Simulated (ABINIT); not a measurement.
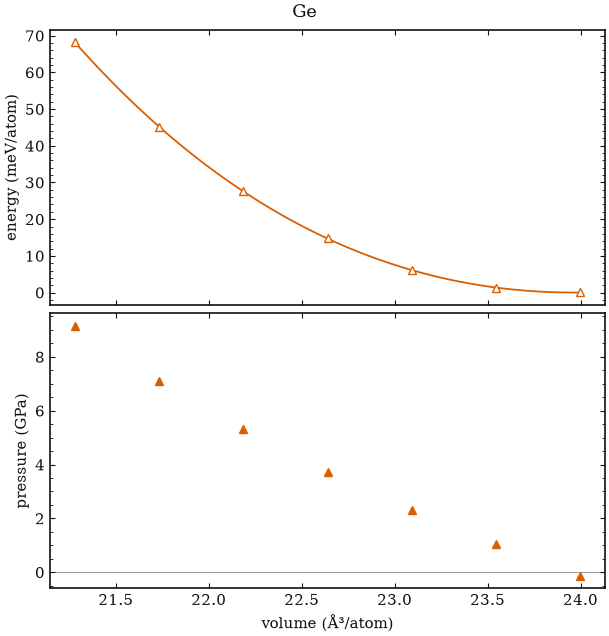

Figure. Energy and pressure against volume for Ge, space group Fd-3m (No. 227).

A third-order Birch–Murnaghan fit gives V0 = 23.96 Å³/atom, B0 = 57.6 GPa and B′ = 4.9. The energy falls from 68.16 meV/atom at volume 21.28 Å³/atom to 0.02 meV/atom at 24.00 Å³/atom. The pressure falls from 9.15 GPa at volume 21.28 Å³/atom to −0.14 GPa at 24.00 Å³/atom, and changes sign near 23.94 Å³/atom.

How it was computed, with ABINIT 10.8.3: plane-wave DFT, no spin polarisation; energies at scaled volumes of the given cell, shape and fractions fixed, counted from the fit's minimum, third-order Birch-Murnaghan fit. Level: PBE.

| setting | value |
| --- | --- |
| k mesh | 8×8×8 |
| occupations | Fermi–Dirac |
| smearing width | 0.05 eV |
| potentials | PseudoDojo NC SR PBE v0.5 standard |
| wave cutoff | 1061 eV |

Cell as given: a = 4.001 Å, b = 4.001 Å, c = 4.001 Å, α = 60.00°, β = 60.00°, γ = 60.00°; 2 atoms.

Keep in mind: the fit and the printed pressures don't fully agree, or the minimum lies near the end of the range; pressures at fixed basis lie under the slope of the energies.

Input file:
```
ndtset 7
getwfk -1
scalecart1 3*0.9795861087
scalecart2 3*0.9864848297
scalecart3 3*0.9932883884
scalecart4 3*1.0000000000
scalecart5 3*1.0066227096
scalecart6 3*1.0131594038
scalecart7 3*1.0196128224

pp_dirpath "./"
pseudos "Ge.upf"

acell 7.5601949712 7.5601949712 7.5601949712
rprim
     0.0000000000     0.7071067812     0.7071067812
     0.7071067812     0.0000000000     0.7071067812
     0.7071067812     0.7071067812     0.0000000000
ntypat 1
znucl 32
natom 2
typat 1 1
xred
     0.7500000000     0.7500000000     0.7500000000
     0.5000000000     0.5000000000     0.5000000000

ecut 1061.244064 eV

kptopt 1
ngkpt 8 8 8
nshiftk 1
shiftk 0.0 0.0 0.0

ixc 11

nband 18
occopt 3
tsmear 0.00183747

nstep 100
tolvrs 1.0e-10

iomode 3
prtwf 1
prtden 0
prteig 0
prtebands 0
```

Command:
```bash
abinit run.abi > log 2>&1
```

Run time: the PBE equation of state behind this (2 atoms in its input) took 5.2 min on one thread of Arm Neoverse V2. The host was shared, so the time is rough.
